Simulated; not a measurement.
# The first electron to leave In⁴⁺

Aim: remove one electron from each of the outer sub-shells of In⁴⁺ ([Kr] 4d(3/2: 4, 5/2: 5)) in turn, let the ion relax, and find the cheapest removal. The parent's configuration is the lowest that an earlier search found at this level.

Program: a radial shooting solver on a logarithmic mesh, Libxc functionals. Level of theory: Dirac Kohn-Sham, BLYP, spin-unpolarised, spherical densities, finite nucleus. These are calculated values, not measurements, unless marked.

1 further run of the same task is left out (set aside as unsound or not needed).

## 1. The system

```
element            : indium (Z = 49)
charge             : +4
electrons          : 45
configuration      : [Kr] 4d(3/2: 4, 5/2: 5)
nuclear rms radius : 4.6156 fm
```

In the logs a row gives level, spin channel, occupation and eigenvalue; Etot, Ekin, Encl (electron-nucleus), Eh (Hartree) and Exc are energies, all in hartree; err is the last residual, it the number of iterations.

A shell typed twice in an input gives the lower j, then the higher j.

## 2. The parent, In⁴⁺

The parent was computed earlier with the same settings: E = -5879.678589 hartree. Its outer levels (eV):

```
level  occupation  energy (eV)
3p3/2           4      -685.83
3d3/2           4      -486.12
3d5/2           6      -478.31
4s1/2           2      -167.52
4p1/2           2      -130.41
4p3/2           4      -123.61
4d3/2           4      -65.481
4d5/2           5      -64.531
```

## 3. Remove 4d5/2: [Kr] 4d(3/2: 4, 5/2: 4)

Input:

```text
Z 49
configuration [Kr] 4d4 4d4
relativity Dirac
functional b88,lyp
spin unpolarised
j_filling energy
nucleus finite rms 4.6156 fm
c 137.035999084
```

Output:

```text
1s1/2   1   2.0000       -1022.01216400
2s1/2   1   2.0000        -155.19794201
2p1/2   1   2.0000        -144.92463346
2p3/2   1   4.0000        -137.17108789
3s1/2   1   2.0000         -31.52485834
3p1/2   1   2.0000         -27.37872131
3p3/2   1   4.0000         -25.97734749
3d3/2   1   4.0000         -18.64075076
3d5/2   1   6.0000         -18.35341564
4s1/2   1   2.0000          -6.88018020
4p1/2   1   2.0000          -5.50751326
4p3/2   1   4.0000          -5.25216162
4d3/2   1   4.0000          -3.08098628
4d5/2   1   4.0000          -3.04372827
Etot -5876.9743259629895
Ekin 6175.748011113359
Encl -14149.431478858909
Eh 2255.0177282833038
Exc -158.30858650074322
err 2.2660797379016907e-09
it 15
```

E − E(parent) = 73.587 eV.

## 4. Remove 4d3/2: [Kr] 4d(3/2: 3, 5/2: 5)

Changes since step 3:

```diff
@@ -1,3 +1,3 @@
 Z 49
-configuration [Kr] 4d4 4d4
+configuration [Kr] 4d3 4d5
 relativity Dirac
```

Output:

```text
1s1/2   1   2.0000       -1022.01935850
2s1/2   1   2.0000        -155.20431597
2p1/2   1   2.0000        -144.93126106
2p3/2   1   4.0000        -137.17765707
3s1/2   1   2.0000         -31.53007133
3p1/2   1   2.0000         -27.38394959
3p3/2   1   4.0000         -25.98255510
3d3/2   1   4.0000         -18.64597539
3d5/2   1   6.0000         -18.35862844
4s1/2   1   2.0000          -6.88341009
4p1/2   1   2.0000          -5.51055337
4p3/2   1   4.0000          -5.25508440
4d3/2   1   3.0000          -3.08338187
4d5/2   1   5.0000          -3.04608729
Etot -5876.937049662301
Ekin 6175.637165258969
Encl -14149.084153025105
Eh 2254.8116277282024
Exc -158.30168962436738
err 2.272560909387375e-09
it 15
```

E − E(parent) = 74.601 eV.

## 5. Remove 4p3/2: [Ar] 3d10 4s2 4p(1/2: 2, 3/2: 3) 4d(3/2: 4, 5/2: 5)

Changes since step 4:

```diff
@@ -1,3 +1,3 @@
 Z 49
-configuration [Kr] 4d3 4d5
+configuration [Ar] 3d10 4s2 4p2 4p3 4d4 4d5
 relativity Dirac
```

Output:

```text
1s1/2   1   2.0000       -1022.15712910
2s1/2   1   2.0000        -155.28633809
2p1/2   1   2.0000        -145.01977708
2p3/2   1   4.0000        -137.26430883
3s1/2   1   2.0000         -31.60845161
3p1/2   1   2.0000         -27.46283623
3p3/2   1   4.0000         -26.06110300
3d3/2   1   4.0000         -18.72199032
3d5/2   1   6.0000         -18.43460017
4s1/2   1   2.0000          -6.93085865
4p1/2   1   2.0000          -5.55533721
4p3/2   1   3.0000          -5.29815534
4d3/2   1   4.0000          -3.11855417
4d5/2   1   5.0000          -3.08074110
Etot -5874.7613708365625
Ekin 6173.42410755224
Encl -14141.810362434207
Eh 2251.78436575269
Exc -158.15948170728453
err 2.197979405210182e-09
it 15
```

E − E(parent) = 133.80 eV.

## 6. Remove 4p1/2: [Ar] 3d10 4s2 4p(1/2: 1, 3/2: 4) 4d(3/2: 4, 5/2: 5)

Changes since step 5:

```diff
@@ -1,3 +1,3 @@
 Z 49
-configuration [Ar] 3d10 4s2 4p2 4p3 4d4 4d5
+configuration [Ar] 3d10 4s2 4p1 4p4 4d4 4d5
 relativity Dirac
```

Output:

```text
1s1/2   1   2.0000       -1022.18571347
2s1/2   1   2.0000        -155.30662646
2p1/2   1   2.0000        -145.04052649
2p3/2   1   4.0000        -137.28483173
3s1/2   1   2.0000         -31.62611605
3p1/2   1   2.0000         -27.48054000
3p3/2   1   4.0000         -26.07866865
3d3/2   1   4.0000         -18.73956200
3d5/2   1   6.0000         -18.45213182
4s1/2   1   2.0000          -6.93918550
4p1/2   1   1.0000          -5.56301095
4p3/2   1   4.0000          -5.30542098
4d3/2   1   4.0000          -3.12413412
4d5/2   1   5.0000          -3.08620570
Etot -5874.503984848321
Ekin 6172.604810261193
Encl -14140.104907543988
Eh 2251.1370405283674
Exc -158.14092809389314
err 2.2007382635173044e-09
it 15
```

E − E(parent) = 140.81 eV.

## 7. Ion rearranged (move 4d5/2 to 5s1/2 after a removal): [Kr] 4d(3/2: 4, 5/2: 3) 5s1

Changes since step 6:

```diff
@@ -1,3 +1,3 @@
 Z 49
-configuration [Ar] 3d10 4s2 4p1 4p4 4d4 4d5
+configuration [Kr] 4d4 4d3 5s1
 relativity Dirac
```

Output:

```text
1s1/2   1   2.0000       -1022.29345465
2s1/2   1   2.0000        -155.49881952
2p1/2   1   2.0000        -145.22435783
2p3/2   1   4.0000        -137.47124766
3s1/2   1   2.0000         -31.80987159
3p1/2   1   2.0000         -27.66426596
3p3/2   1   4.0000         -26.26222723
3d3/2   1   4.0000         -18.92899046
3d5/2   1   6.0000         -18.64139936
4s1/2   1   2.0000          -7.11733598
4p1/2   1   2.0000          -5.73674882
4p3/2   1   4.0000          -5.47677767
4d3/2   1   4.0000          -3.28066962
4d5/2   1   3.0000          -3.24171448
5s1/2   1   1.0000          -2.24045808
Etot -5876.03075594499
Ekin 6175.068896427948
Encl -14136.606445417172
Eh 2243.3781645245317
Exc -157.87137148029797
err 2.6103734834546737e-09
it 15
```

E − E(parent) = 99.263 eV.

## 8. Ion rearranged (move 4d5/2 to 5p1/2 after a removal): [Kr] 4d(3/2: 4, 5/2: 3) 5p(1/2: 1, 3/2: 0)

Changes since step 7:

```diff
@@ -1,3 +1,3 @@
 Z 49
-configuration [Kr] 4d4 4d3 5s1
+configuration [Kr] 4d4 4d3 5p1 5p0
 relativity Dirac
```

Output:

```text
1s1/2   1   2.0000       -1022.32990488
2s1/2   1   2.0000        -155.53581591
2p1/2   1   2.0000        -145.26093248
2p3/2   1   4.0000        -137.50789626
3s1/2   1   2.0000         -31.84787894
3p1/2   1   2.0000         -27.70222316
3p3/2   1   4.0000         -26.30018028
3d3/2   1   4.0000         -18.96695726
3d5/2   1   6.0000         -18.67937054
4s1/2   1   2.0000          -7.15409878
4p1/2   1   2.0000          -5.77311251
4p3/2   1   4.0000          -5.51294085
4d3/2   1   4.0000          -3.31502380
4d5/2   1   3.0000          -3.27595089
5p1/2   1   1.0000          -1.88199136
5p3/2   1   0.0000          -1.83548757
Etot -5875.6525177626045
Ekin 6174.653146309118
Encl -14134.244254720765
Eh 2241.760469313229
Exc -157.82187866418658
err 2.6169386915810925e-09
it 15
```

E − E(parent) = 109.55 eV.

## 9. All runs together

```
                                                case                                  final configuration  Δ-SCF (eV)  −ε of the level emptied (eV)
                                        remove 4d5/2                              [Kr] 4d(3/2: 4, 5/2: 4)      73.587                        64.531
                                        remove 4d3/2                              [Kr] 4d(3/2: 3, 5/2: 5)      74.601                        65.481
ion rearranged (move 4d5/2 to 5s1/2 after a removal)                          [Kr] 4d(3/2: 4, 5/2: 3) 5s1      99.263                             -
ion rearranged (move 4d5/2 to 5p1/2 after a removal)           [Kr] 4d(3/2: 4, 5/2: 3) 5p(1/2: 1, 3/2: 0)      109.55                             -
                                        remove 4p3/2  [Ar] 3d10 4s2 4p(1/2: 2, 3/2: 3) 4d(3/2: 4, 5/2: 5)      133.80                        123.61
                                        remove 4p1/2  [Ar] 3d10 4s2 4p(1/2: 1, 3/2: 4) 4d(3/2: 4, 5/2: 5)      140.81                        130.41
```

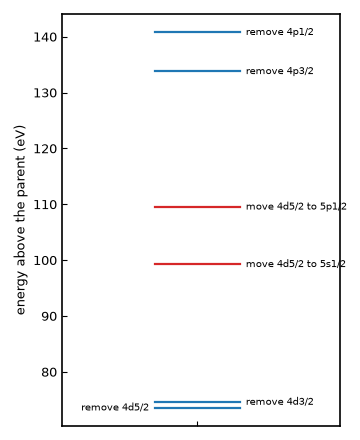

Cost of each removal (blue) and rearrangement (red).

**Reading.** The 4d5/2 electron leaves first, at 73.587 eV; the next cheapest, 4d3/2, costs 74.601 eV. 4d5/2 is also the highest occupied level of the parent. NIST lists 69 eV (semi-empirical), between the same two configurations. Spin polarisation and multiplet splitting are left out, so open shells lie too high by an amount that depends on their filling.

Timing: 7 timed runs behind this took 0.1 to 0.11 s of wall time each (median 0.1 s), on one thread (processor not recorded).
